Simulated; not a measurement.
# Run report: Ga$_{8}$CN$_{8}$, geometry relaxation (part 1 of 3)

Ga$_{8}$CN$_{8}$ (slab, 17 atoms in the cell), computed with DFT PBE, scalar-relativistic, plane waves, PAW, PAW set soft_1, spin-polarised.

The structure derives from an entry of the Crystallography Open Database. The input holds or restrains some coordinates. Forces given for the steps count only the free coordinates. Figures and captions count atoms from 1; the log counts them from 0 in places.

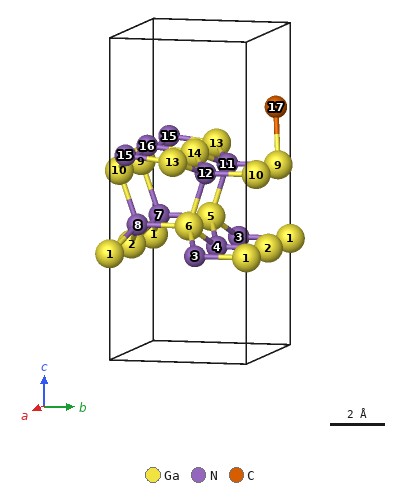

*The input geometry (ball-and-stick view of the cell of the calculation, with the vacuum cut short, seen slightly off an axis; atoms are numbered from 1 in the order of the input). An atom can appear more than once, as a periodic image.*

**The input**
```yaml
crystal:
  lattice:
    - [6.4373054514, 0.0, 0.0]
    - [0.0, 5.2434880734, 0.0]
    - [0.0, 0.0, 19.1910778269]
  atoms:
    - { symbol: Ga, position: [0.0, 0.0008659249, 0.2084301901] }
    - { symbol: Ga, position: [0.5, 0.0008659249, 0.2084301901] }
    - { symbol: "N", position: [0.0, 0.6241340751, 0.2084301901] }
    - { symbol: "N", position: [0.5, 0.6241340751, 0.2084301901] }
    - { symbol: Ga, position: [0.25, 0.5008659249, 0.2568456578] }
    - { symbol: Ga, position: [0.75, 0.5008659249, 0.2568456578] }
    - { symbol: "N", position: [0.25, 0.1241340751, 0.2568456578] }
    - { symbol: "N", position: [0.75, 0.1241340751, 0.2568456578] }
    - { symbol: Ga, position: [0.25, 0.9918618156, 0.3610150164] }
    - { symbol: Ga, position: [0.75, 0.9918618156, 0.3610150164] }
    - { symbol: "N", position: [0.25, 0.6214454689, 0.360282998] }
    - { symbol: "N", position: [0.75, 0.6214454689, 0.360282998] }
    - { symbol: Ga, position: [0.0, 0.4623164221, 0.3897090819] }
    - { symbol: Ga, position: [0.5, 0.4623164221, 0.3897090819] }
    - { symbol: "N", position: [0.0, 0.1155219646, 0.4007632034] }
    - { symbol: "N", position: [0.5, 0.1155219646, 0.4007632034] }
    - { symbol: C, position: [0.1666666667, 0.9488552979, 0.4702220936], spin: 2.0 }
basis:
  ecutwfc: 420
kpoints:
  mp_grid: { grid: [4, 5, 1] }
hamiltonian:
  xc: pbe
  pseudopotentials: { kind: paw, paw: { folder: soft_1 } }
scf:
  occupations: { method: gaussian, width: 0.05 }
output:
  forces: true
  eigenvalues: true
  populations: true
  write_density: true
  write_potential: true
  elf: true
  volumetric_format: npy
magnetization:
  spin_polarized: true
relax:
  adjacent_minimum: "off"
  f_tol: 0.025
  max_steps: 16
  constraints:
    - { sites: [0, 1, 2, 3, 4, 5, 6, 7, 8, 9, 10, 11, 12, 13, 14, 15] }
    - { sites: [16], fix: xy }
efield:
  axis: 3
  dipole_correction: true
  ramp_width: 0.04
```

Launched with:
```bash
dft run input.yaml --threads 4 --pin off --max-ram 12288MiB --backend cpu --events-out ev --progress --plain --runs-dir out
```

**The program's output**
```
Engine: dft, aarch64-unknown-linux-gnu
Pseudopotentials: kind: paw
Pseudopotential: Ga, paw, valence charge 13, recommended cutoff 420 eV (normal), [file]
Pseudopotential: N, paw, valence charge 5, recommended cutoff 420 eV (normal), [file]
Pseudopotential: C, paw, valence charge 4, recommended cutoff 420 eV (normal), [file]
Functional definition: PBE
  parameter kappa = 0.804
  parameter beta = 0.06672455060314922
  exchange = pbe_x(kappa = kappa, mu = beta*pi^2/3)
  correlation = pbe_c(beta = beta)
Crystal: 17 atoms, lattice volume = 647.774 Å³
Basis set: ecut = 420 eV, 12697 PW (Γ), exchange–correlation on 90×72×270 points (8 copies of the dense FFT grid, shifted against one another)
Bands: 92, of which v1, the nominal top of the filled ones, is band 74 counted from 1 (73 counted from 0)
Symmetry: 1 space group operations
k-points: 11 of 20 (time reversal used)
Non-local potential: Ga, projectors of the file, l = 0: 2, l = 1: 2, l = 2: 3, l = 3: 1
Non-local potential: N, projectors of the file, l = 0: 2, l = 1: 2, l = 2: 1
Non-local potential: C, projectors of the file, l = 0: 2, l = 1: 2, l = 2: 1
PAW form: soft (Blöchl's): semilocal exchange-correlation on the pseudo side does not see the compensation charge
PAW one-centre angular grid: Ga, 590 points (default); XC on 64 Gauss nodes
PAW one-centre angular grid: N, 110 points (default); XC on 64 Gauss nodes
PAW one-centre angular grid: C, 110 points (default); XC on 64 Gauss nodes
Initial density: superposition of atomic densities (neutral atoms: chi_scale 0, normalization atom)
Starting moments: Σ|m| = 2 μB on 1 of 17 sites
Initial wavefunctions: pseudopotential atomic-orbital guess
Functional: x = pbe(κ = 0.804, μ = 0.2195149727645171), c = pbe(β = 0.06672455060314922)
SCF iter   1: F=—  HF=-33598.549959 eV  |F-HF|=—  |Δ(HF+E_count)|=         —  Δρ=4.59e-2 (↑4.59e-2 ↓4.47e-2)  dr2=6.82e1  dr2_m=1.69e-1  M=2.000 μB ∫|m|=2.096 μB  β_m=0.30  ethr=3.10e-3  p=0.000 e·Å  D=4.51e-6 V/Å  ΔV_dip=-0.00 eV  dr2_dipole=1.17e-1  V_vac-E_F(+/−)=7.17/7.17 eV  ⟨swp⟩=6.9  Hψ=8309  notcnv=0  defer=84
efield: sawtooth ramp at fractional position 0.8193 (placed from the atoms, in the widest stretch of the axis that holds none; the zero of the levels goes with the place), width 0.0400; the density the first Hamiltonian is built on has a dipole p = 0.000 e·Å; the dipole correction subtracts the counter field D = 4.51e-6 V/Å, which shifts the + side's vacuum level by -0.00 eV against the − side's; the planar-averaged density in the ramp window peaks in size at 5.3e-6 e/Å³
preconditioner: auto → Resta (q_TF=auto, 2.133 Å⁻¹)  ε∞=2.4  [insulator: Δε(μ)=0.221 eV  Ē_g=14.818 eV  σ=0.050 eV  W_gap=1.00  n_scr=102 (ndim 8)  ℏωp=17.7 eV  f_vac=0.610  D(μ)=0.01/eV (n_scr^D=0)  ε∞_Penn≈2.4  vacuum switching on, ρ_ref=1.6e-2 e/Å³]
spin=Collinear: Resta preconditioning applied to the charge; magnetization (m = ρ↑ − ρ↓) channel mixes plain (no charge-response kernel on spin).
SCF iter   2: F=—  HF=-33582.132140 eV  |F-HF|=—  |Δ(HF+E_count)|=    1.64e1  Δρ=1.75e-2 (↑1.75e-2 ↓1.68e-2)  dr2=7.92e0  dr2_m=8.09e-2  M=1.961 μB ∫|m|=2.083 μB  β_m=0.30  ethr=3.10e-3  p=-0.153 e·Å  D=-4.27e-2 V/Å  ΔV_dip=0.82 eV  dr2_dipole=6.94e-3  V_vac-E_F(+/−)=6.30/5.48 eV  ⟨swp⟩=3.0  Hψ=4226  notcnv=0  defer=289  κ⁻¹=1.0e0(r=1)
preconditioner: auto → LDOS  [metal: Δε(μ)=0.031 eV  Ē_g=15.010 eV  σ=0.050 eV  W_gap=0.34  n_scr=102 (ndim 8)  ℏωp=17.7 eV  f_vac=0.615  D(μ)=2.34/eV (n_scr^D=4)]
spin=Collinear: LDOS preconditioning applied to the charge; magnetization (m = ρ↑ − ρ↓) channel mixes plain (no charge-response kernel on spin).
SCF iter   3: F=—  HF=-33580.648447 eV  |F-HF|=—  |Δ(HF+E_count)|=    1.48e0  Δρ=1.02e-2 (↑1.01e-2 ↓1.02e-2)  dr2=1.30e0  dr2_m=4.47e-2  M=1.942 μB ∫|m|=2.061 μB  β_m=0.30  ethr=3.10e-3  p=-0.181 e·Å  D=-5.06e-2 V/Å  ΔV_dip=0.97 eV  dr2_dipole=4.41e-5  V_vac-E_F(+/−)=5.63/4.66 eV  ⟨swp⟩=2.5  Hψ=2974  notcnv=0  defer=282  κ⁻¹=1.4e-2(r=2)
SCF iter   4: F=—  HF=-33580.581436 eV  |F-HF|=—  |Δ(HF+E_count)|=   6.70e-2  Δρ=4.13e-3 (↑4.13e-3 ↓3.88e-3)  dr2=2.96e-1  dr2_m=2.78e-2  M=1.968 μB ∫|m|=2.069 μB  β_m=0.30  ethr=8.77e-4  p=-0.135 e·Å  D=-3.77e-2 V/Å  ΔV_dip=0.72 eV  dr2_dipole=2.89e-2  V_vac-E_F(+/−)=5.29/4.56 eV  ⟨swp⟩=2.4  Hψ=2379  notcnv=0  defer=282  κ⁻¹=2.7e-3(r=3)
SCF iter   5: F=—  HF=-33580.595558 eV  |F-HF|=—  |Δ(HF+E_count)|=   1.41e-2  Δρ=2.41e-3 (↑2.41e-3 ↓2.38e-3)  dr2=1.12e-1  dr2_m=1.68e-2  M=1.945 μB ∫|m|=2.041 μB  β_m=0.30  ethr=2.00e-4  p=-0.138 e·Å  D=-3.86e-2 V/Å  ΔV_dip=0.74 eV  dr2_dipole=2.08e-2  V_vac-E_F(+/−)=5.15/4.41 eV  ⟨swp⟩=2.4  Hψ=2686  notcnv=0  defer=282  κ⁻¹=6.1e-4(r=4)
SCF iter   6: F=—  HF=-33580.608914 eV  |F-HF|=—  |Δ(HF+E_count)|=   1.34e-2  Δρ=1.56e-3 (↑1.54e-3 ↓1.56e-3)  dr2=2.74e-2  dr2_m=1.04e-2  M=1.908 μB ∫|m|=2.000 μB  β_m=0.30  ethr=7.58e-5  p=-0.149 e·Å  D=-4.16e-2 V/Å  ΔV_dip=0.80 eV  dr2_dipole=4.06e-3  V_vac-E_F(+/−)=5.10/4.31 eV  ⟨swp⟩=2.2  Hψ=2838  notcnv=0  defer=282  κ⁻¹=1.6e-4(r=5)
SCF iter   7: F=—  HF=-33580.614927 eV  |F-HF|=—  |Δ(HF+E_count)|=   6.01e-3  Δρ=1.22e-3 (↑1.07e-3 ↓1.22e-3)  dr2=7.31e-3  dr2_m=6.68e-3  M=1.901 μB ∫|m|=1.987 μB  β_m=0.30  ethr=1.85e-5  p=-0.158 e·Å  D=-4.41e-2 V/Å  ΔV_dip=0.85 eV  dr2_dipole=5.76e-4  V_vac-E_F(+/−)=5.06/4.21 eV  ⟨swp⟩=2.4  Hψ=3438  notcnv=0  defer=277  κ⁻¹=2.5e-5(r=6)
SCF iter   8: F=—  HF=-33580.619444 eV  |F-HF|=—  |Δ(HF+E_count)|=   4.52e-3  Δρ=9.50e-4 (↑8.57e-4 ↓9.50e-4)  dr2=1.63e-3  dr2_m=4.42e-3  M=1.900 μB ∫|m|=1.982 μB  β_m=0.30  ethr=4.94e-6  p=-0.163 e·Å  D=-4.56e-2 V/Å  ΔV_dip=0.88 eV  dr2_dipole=7.17e-6  V_vac-E_F(+/−)=5.03/4.16 eV  ⟨swp⟩=2.0  Hψ=2643  notcnv=0  defer=277  κ⁻¹=5.4e-6(r=7)
SCF iter   9: F=—  HF=-33580.622782 eV  |F-HF|=—  |Δ(HF+E_count)|=   3.34e-3  Δρ=7.11e-4 (↑7.11e-4 ↓7.08e-4)  dr2=1.63e-4  dr2_m=2.94e-3  M=1.900 μB ∫|m|=1.978 μB  β_m=0.30  ethr=1.10e-6  p=-0.164 e·Å  D=-4.57e-2 V/Å  ΔV_dip=0.88 eV  dr2_dipole=7.72e-6  V_vac-E_F(+/−)=5.03/4.16 eV  ⟨swp⟩=2.0  Hψ=2627  notcnv=0  defer=277  κ⁻¹=5.8e-7(r=8)
SCF iter  10: F=—  HF=-33580.624867 eV  |F-HF|=—  |Δ(HF+E_count)|=   2.09e-3  Δρ=5.68e-4 (↑5.65e-4 ↓5.68e-4)  dr2=3.38e-5  dr2_m=1.90e-3  M=1.900 μB ∫|m|=1.976 μB  β_m=1.20  ethr=1.10e-7  p=-0.164 e·Å  D=-4.58e-2 V/Å  ΔV_dip=0.88 eV  dr2_dipole=3.95e-6  V_vac-E_F(+/−)=5.03/4.15 eV  ⟨swp⟩=3.0  Hψ=3731  notcnv=0  defer=277
Mixer restart at iter 10: flushing history
spin-set hold released at iteration 10 (site moments contracting): the magnetisation degrees of freedom join the quasi-Newton model from the next iteration; the mixer history was flushed
SCF iter  11: F=—  HF=-33580.628204 eV  |F-HF|=—  |Δ(HF+E_count)|=   3.34e-3  Δρ=1.79e-4 (↑1.79e-4 ↓1.55e-4)  dr2=9.69e-5  dr2_m=1.50e-4  M=1.900 μB ∫|m|=1.969 μB  β_m=0.35  ethr=1.06e-8  p=-0.164 e·Å  D=-4.58e-2 V/Å  ΔV_dip=0.88 eV  dr2_dipole=1.42e-6  V_vac-E_F(+/−)=5.03/4.15 eV  ⟨swp⟩=28.3  Hψ=29686  notcnv=0
density mixer auto → msr1: a metal under ldos (density of states about μ 0.34 of a free-electron gas's, 102 screened modes)
SCF iter  12: F=—  HF=-33580.628403 eV  |F-HF|=—  |Δ(HF+E_count)|=   1.99e-4  Δρ=9.85e-5 (↑9.85e-5 ↓9.70e-5)  dr2=7.83e-5  dr2_m=4.57e-5  M=1.900 μB ∫|m|=1.967 μB  β_m=0.67  ethr=2.29e-8  p=-0.164 e·Å  D=-4.59e-2 V/Å  ΔV_dip=0.88 eV  dr2_dipole=3.65e-6  V_vac-E_F(+/−)=5.03/4.15 eV  ⟨swp⟩=3.0  Hψ=3922  notcnv=0
SCF iter  13: F=—  HF=-33580.628524 eV  |F-HF|=—  |Δ(HF+E_count)|=   1.21e-4  Δρ=3.71e-5 (↑2.83e-5 ↓3.71e-5)  dr2=1.82e-5  dr2_m=3.90e-6  M=1.900 μB ∫|m|=1.965 μB  β_m=0.72  ethr=2.29e-8  p=-0.165 e·Å  D=-4.60e-2 V/Å  ΔV_dip=0.88 eV  dr2_dipole=8.51e-7  V_vac-E_F(+/−)=5.03/4.15 eV  ⟨swp⟩=2.0  Hψ=3372  notcnv=0
SCF iter  14: F=-33580.628526 eV  HF=-33580.628530 eV  |F-HF|=4.07e-6  |Δ(HF+E_count)|=   6.13e-6  Δρ=1.73e-5 (↑1.63e-5 ↓1.73e-5)  dr2=8.00e-6  dr2_m=4.08e-7  M=1.900 μB ∫|m|=1.965 μB  ethr=1.06e-8  p=-0.165 e·Å  D=-4.60e-2 V/Å  ΔV_dip=0.88 eV  dr2_dipole=2.82e-7  V_vac-E_F(+/−)=5.03/4.15 eV  ⟨swp⟩=17.4  Hψ=21225  notcnv=0
SCF 1 converged in 14 iterations: F = -33580.628526 eV  dr2 = 8.00e-6
  greatest PAW one-centre occupation: 0.996 electrons in one spin orbital (limit 2), on the Ga atom at site 8 (counted from 0), in its partial waves of l = 2
relax step   1: F+E_penalty+E_count = -33580.62852589 eV  Δ(F+E_penalty+E_count) = +0.000e0 eV  max|allowed force component| = 5.192e-2 eV/Å  Δτ_max = 0.0000 Å  (14 SCF iters, dr2 threshold 1.56e-5 eV, accepted)
Initial density: handed on by an earlier stage of this run
Starting moments: Σ|m| = 2 μB on 1 of 17 sites; this step starts from the density that it was given
Initial wavefunctions: those handed on with the density
iter 1 solved again at ethr=3.07e-8 eV; its pass at ethr=3.10e-3 eV (dr2=4.55e-5 eV) is discarded
```

Time and hardware: the PBE relaxation behind this (17 atoms in its input) took 2.3 min of wall time on 4 threads of Arm Neoverse V2, with a peak memory of 2 GiB. The host was shared, so the time is rough. The program was a development build.
